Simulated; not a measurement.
**W: one change and its effect**

System: W (8 atoms in the cell).
Method of the first run: DFT PBEsol, scalar-relativistic, plane waves, PAW, no spin polarisation.

The structure derives from an entry of the Crystallography Open Database. Text and figures count atoms from 1; the logs count them from 0 in places.

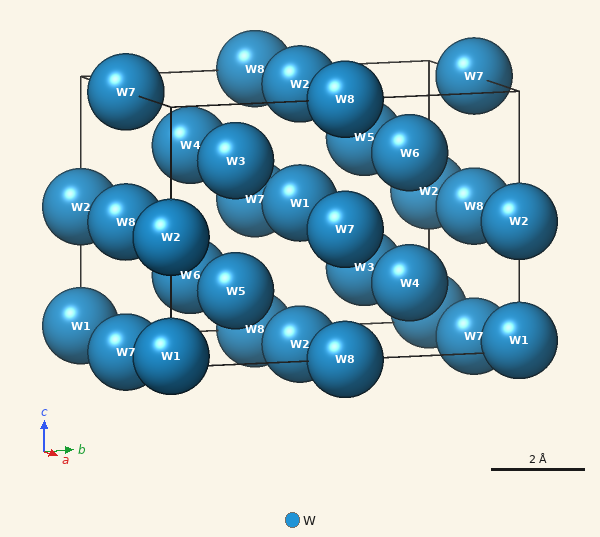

The input geometry (spheres-only view of the cell 2 times as large as that of the calculation, set on its symmetry axes, seen slightly off an axis; atoms are numbered from 1 in the order of the input).

**Input, the first run**
```yaml
crystal:
  lattice:
    - [-3.9979915334, 3.9979915334, 0.0]
    - [-3.9979915334, 0.0, 3.9979915334]
    - [0.0, 3.9979915334, 3.9979915334]
  atoms:
    - { symbol: W, position: [-0.0424477206, 0.0, 0.0] }
    - { symbol: W, position: [0.5, 0.0, 0.0] }
    - { symbol: W, position: [0.0, 0.5, 0.0] }
    - { symbol: W, position: [0.0, 0.0, 0.5] }
    - { symbol: W, position: [0.5, 0.5, 0.0] }
    - { symbol: W, position: [0.5, 0.0, 0.5] }
    - { symbol: W, position: [0.0, 0.5, 0.5] }
    - { symbol: W, position: [0.5, 0.5, 0.5] }
basis:
  ecutwfc: 420
kpoints:
  mp_grid: { grid: [14, 14, 14] }
hamiltonian:
  xc: pbesol
scf:
  occupations: { method: gaussian, width: 0.15 }
output:
  forces: true
  stress: true
  eigenvalues: true
```

Launched with:
```bash
dft run input.yaml --threads 1 --pin off --max-ram 2560MiB --backend cpu --events-out ev --progress --plain --runs-dir out
```

Hardware: 1 thread of Intel Xeon (Sapphire Rapids), 32 GiB of memory available, shared host.

**Output, shortened to warnings, some set-up lines, iterations and results (the first run)**
```
Basis set: ecut = 420 eV, 2445 PW (Γ), exchange–correlation on 80×80×80 points (8 copies of the dense FFT grid, shifted against one another)
Symmetry: 4 space group operations
k-points: 428 of 2744 (time reversal used)
Initial density: superposition of atomic densities (neutral atoms: chi_scale 0, normalization atom), corrected by the library's trained network
[...]
SCF iter   1: F=—  HF=-82048.312669 eV  |F-HF|=—  |Δ(HF+E_count)|=         —  Δρ=4.68e-3  dr2=2.37e-2  ethr=1.77e-3  ⟨swp⟩=4.5  Hψ=106816  notcnv=0
SCF iter   2: F=—  HF=-82048.308844 eV  |F-HF|=—  |Δ(HF+E_count)|=   3.82e-3  Δρ=2.74e-3  dr2=8.01e-3  ethr=2.12e-5  ⟨swp⟩=1.0  Hψ=33815  notcnv=0
SCF iter   3: F=—  HF=-82048.307335 eV  |F-HF|=—  |Δ(HF+E_count)|=   1.51e-3  Δρ=2.87e-4  dr2=7.75e-5  ethr=7.15e-6  ⟨swp⟩=2.0  Hψ=37180  notcnv=0
SCF iter   4: F=—  HF=-82048.307314 eV  |F-HF|=—  |Δ(HF+E_count)|=   2.15e-5  Δρ=5.37e-5  dr2=2.79e-6  ethr=6.92e-8  ⟨swp⟩=2.1  Hψ=40709  notcnv=0
SCF iter   5: F=—  HF=-82048.307313 eV  |F-HF|=—  |Δ(HF+E_count)|=   5.36e-7  Δρ=1.39e-5  dr2=2.13e-7  ethr=2.49e-9  ⟨swp⟩=2.2  Hψ=40435  notcnv=0
SCF iter   6: F=-82048.307313 eV  HF=-82048.307313 eV  |F-HF|=2.01e-9  |Δ(HF+E_count)|=   5.17e-8  Δρ=2.19e-6  dr2=5.23e-9  ethr=8.93e-11  ⟨swp⟩=9.1  Hψ=106766  notcnv=0
SCF 1 converged in 6 iterations: F = -82048.307313 eV  dr2 = 5.23e-9
SCF converged after 6 iterations
Free energy (F): -82048.307313 eV
Harris-Foulkes:  -82048.307313 eV  (|F-HF|=2.01e-9)
Internal energy: -82048.201591 eV  (E = F + TS)
E sigma→0 (E₀):  -82048.254452 eV
Entropy (-TS):   -0.105722 eV (-13.215 meV/atom)
Fermi energy:    21.788177 eV
--- Per-component energies (eV) ---
  E_band       = -678.847235
  E_kinetic    = 3604.621124
  E_local      = -4904.360125  (includes V_loc(G=0)·N_el)
  E_nonlocal   = 29.020817
  E_hartree    = 1758.771019
  E_xc         = -2120.894434
  E_vxc        = -1908.054978  (∫ρ·V_xc dr)
  E_paw        = -67489.303069  (= ΣΔE_a)
  E_vpaw       = -1017.616091  (= ΣTr[D̂ρ^β])
  E_aug_tail   = -0.000572  (compensation charges beyond the density's cutoff)
  E_ewald      = -12927.830689
  E_core_change = 1.774337  (= ΣΔE_core)
  E_smearing   = -0.105722  (= −TS)
  E_closure    = 0.000000  (closes the sum)
  Σ components = -82048.307313   (vs F -82048.307313, Δ=0.00e0)
--- Forces (eV/Å), atoms counted from 1 ---
  atom   1  W     -1.61782385     1.61782385     0.00000000
  atom   2  W      1.58528921    -1.58528921     0.00000000
  atom   3  W      0.56488935     0.40637907    -0.93661606
  atom   4  W     -0.40637907    -0.56488935    -0.93661606
  atom   5  W     -0.40637907    -0.56488935     0.93661606
  atom   6  W      0.56488935     0.40637907     0.93661606
  atom   7  W     -0.31972207     0.31972207     0.00000000
  atom   8  W      0.03523428    -0.03523428     0.00000000
  max |Σ_I F_I| component: 1.87e-6 eV/Å
--- Stress (GPa, compression-positive) ---
        0.836455       2.353313       0.000000
        2.353313       0.836455       0.000000
        0.000000       0.000000       3.513147
  P = ⅓ Tr σ = 1.7287 GPa (17.287 kbar)
```

For the second run the input was changed thus:
```diff
-    - { symbol: W, position: [-0.0424477206, 0.0, 0.0] }
+    - { symbol: W, position: [0.0318357904, 0.0, 0.0] }
```

Predict how the results change.

With the same functional and potentials, the second run lies 15.8 meV per atom lower. The pressure goes from 1.73 to 1.00 GPa. The largest force goes from 2.288 to 1.895 eV/Å. The number of SCF iterations is the same.

**Output, shortened to warnings, some set-up lines, iterations and results (the second run)**
```
Basis set: ecut = 420 eV, 2445 PW (Γ), exchange–correlation on 80×80×80 points (8 copies of the dense FFT grid, shifted against one another)
Symmetry: 4 space group operations
k-points: 428 of 2744 (time reversal used)
Initial density: superposition of atomic densities (neutral atoms: chi_scale 0, normalization atom), corrected by the library's trained network
[...]
SCF iter   1: F=—  HF=-82048.437271 eV  |F-HF|=—  |Δ(HF+E_count)|=         —  Δρ=3.96e-3  dr2=1.50e-2  ethr=1.77e-3  ⟨swp⟩=4.5  Hψ=106602  notcnv=0
SCF iter   2: F=—  HF=-82048.434519 eV  |F-HF|=—  |Δ(HF+E_count)|=   2.75e-3  Δρ=2.37e-3  dr2=5.38e-3  ethr=1.34e-5  ⟨swp⟩=1.1  Hψ=33877  notcnv=0
SCF iter   3: F=—  HF=-82048.433515 eV  |F-HF|=—  |Δ(HF+E_count)|=   1.00e-3  Δρ=2.23e-4  dr2=4.19e-5  ethr=4.80e-6  ⟨swp⟩=2.0  Hψ=37506  notcnv=0
SCF iter   4: F=—  HF=-82048.433499 eV  |F-HF|=—  |Δ(HF+E_count)|=   1.55e-5  Δρ=4.61e-5  dr2=2.11e-6  ethr=3.74e-8  ⟨swp⟩=2.6  Hψ=54572  notcnv=0
SCF iter   5: F=—  HF=-82048.433499 eV  |F-HF|=—  |Δ(HF+E_count)|=   4.39e-7  Δρ=1.27e-5  dr2=1.69e-7  ethr=1.89e-9  ⟨swp⟩=2.0  Hψ=36442  notcnv=0
SCF iter   6: F=-82048.433499 eV  HF=-82048.433499 eV  |F-HF|=1.18e-9  |Δ(HF+E_count)|=   3.99e-8  Δρ=1.83e-6  dr2=3.41e-9  ethr=8.93e-11  ⟨swp⟩=9.0  Hψ=105137  notcnv=0
SCF 1 converged in 6 iterations: F = -82048.433499 eV  dr2 = 3.41e-9
SCF converged after 6 iterations
Free energy (F): -82048.433499 eV
Harris-Foulkes:  -82048.433499 eV  (|F-HF|=1.18e-9)
Internal energy: -82048.322634 eV  (E = F + TS)
E sigma→0 (E₀):  -82048.378066 eV
Entropy (-TS):   -0.110865 eV (-13.858 meV/atom)
Fermi energy:    21.779483 eV
--- Per-component energies (eV) ---
  E_band       = -678.798135
  E_kinetic    = 3603.741609
  E_local      = -4887.355648  (includes V_loc(G=0)·N_el)
  E_nonlocal   = 28.655635
  E_hartree    = 1750.697745
  E_xc         = -2120.691366
  E_vxc        = -1907.788614  (∫ρ·V_xc dr)
  E_paw        = -67489.142609  (= ΣΔE_a)
  E_vpaw       = -1017.446776  (= ΣTr[D̂ρ^β])
  E_aug_tail   = -0.000572  (compensation charges beyond the density's cutoff)
  E_ewald      = -12936.001766
  E_core_change = 1.774337  (= ΣΔE_core)
  E_smearing   = -0.110865  (= −TS)
  E_closure    = -0.000000  (closes the sum)
  Σ components = -82048.433499   (vs F -82048.433499, Δ=0.00e0)
--- Forces (eV/Å), atoms counted from 1 ---
  atom   1  W      1.34007287    -1.34007287     0.00000000
  atom   2  W     -1.22196875     1.22196875     0.00000000
  atom   3  W     -0.45698680    -0.29073683     0.73162290
  atom   4  W      0.29073683     0.45698680     0.73162290
  atom   5  W      0.29073683     0.45698680    -0.73162290
  atom   6  W     -0.45698680    -0.29073683    -0.73162290
  atom   7  W      0.25038455    -0.25038455     0.00000000
  atom   8  W     -0.03598841     0.03598841     0.00000000
  max |Σ_I F_I| component: 3.10e-7 eV/Å
--- Stress (GPa, compression-positive) ---
        0.436807       1.426561       0.000000
        1.426561       0.436807       0.000000
        0.000000       0.000000       2.128264
  P = ⅓ Tr σ = 1.0006 GPa (10.006 kbar)
```

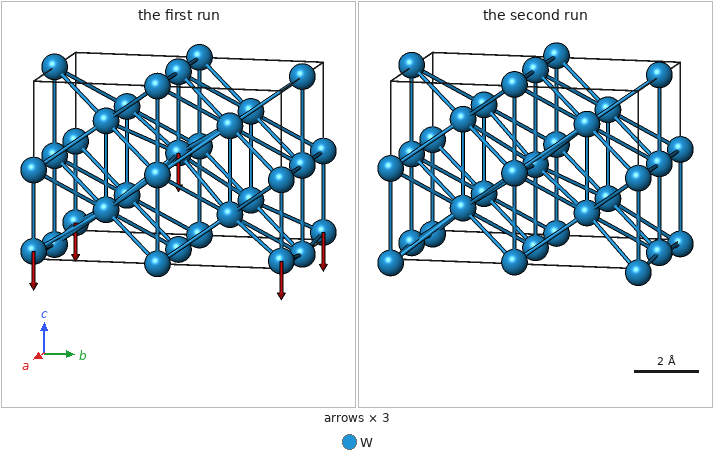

The two input geometries at one scale (ball-and-stick view of the cell 2 times as large as that of the calculation, set on its symmetry axes, seen slightly off an axis). The red arrows on the first give the shifts of the atoms relative to the cell, magnified 3 times. The largest move is that of a W atom, 0.42 Å. The cell doesn't change. Among the contacts that change: W–W 3.067 → 2.647 Å, W–W 2.587 → 3.007 Å, W–W 2.954 → 2.741 Å, W–W 2.715 → 2.921 Å.

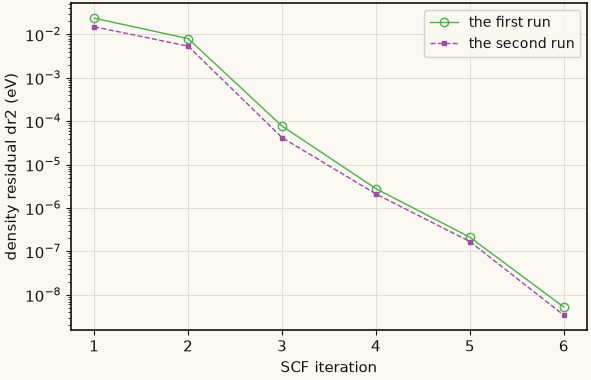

Convergence of the two runs: density residual dr2 against the SCF iteration. The first run takes 6 iterations in all, and the second run takes 6.

**The two runs side by side**

| quantity | the first run | the second run |
| --- | --- | --- |
| outcome | converged | converged |
| free energy per atom (eV) | −10256.0384 | −10256.0542 |
| energy per atom, smearing taken to zero (eV) | −10256.0318 | −10256.0473 |
| gap on the mesh (eV) | 0.00 | 0.00 |
| pressure (GPa) | 1.73 | 1.00 |
| largest force (eV/Å) | 2.288 | 1.895 |
| SCF iterations | 6 | 6 |
| irreducible k-points | 428 | 428 |
| plane waves at Γ | 2445 | 2445 |
| wall time (shared host) | 2.8 min | 2.8 min |

For both runs: Spin–orbit coupling is left out, which matters for W.
